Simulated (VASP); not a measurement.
# Vibrational modes of NiI₂

NiI₂ in the trigonal space group R3̄m. The arrows show how the atoms move in three of the vibrations at the zone centre; half a period later all arrows turn round. Modes computed with PBEsol+U in VASP (10 × 10 × 10 k-points), at the computed lattice constants.

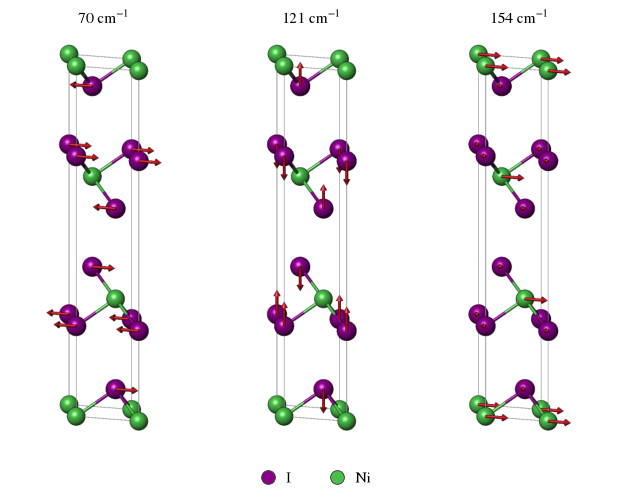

The mode at 70 cm⁻¹ is twofold, so the motion can also point elsewhere; in it the Ni atom stays at rest and the I atoms move. The mode at 121 cm⁻¹: only I atoms move. The mode at 154 cm⁻¹ is twofold, so the motion can also point elsewhere; in it Ni has 81 % of the kinetic energy.

The run is spin-polarised. Its layers are held together partly by dispersion forces, which PBEsol+U leaves out, so spacings and soft modes between them are uncertain.

Measured cost: 11 min on 8 MPI ranks of Intel Xeon Platinum 8259CL at 2.50GHz (Skylake/Cascade Lake), shared host (VASP, finite displacements, PBEsol+U, spin-polarised, NiI2, 3 atoms, k-mesh 10×10×10, cutoff 450 eV).
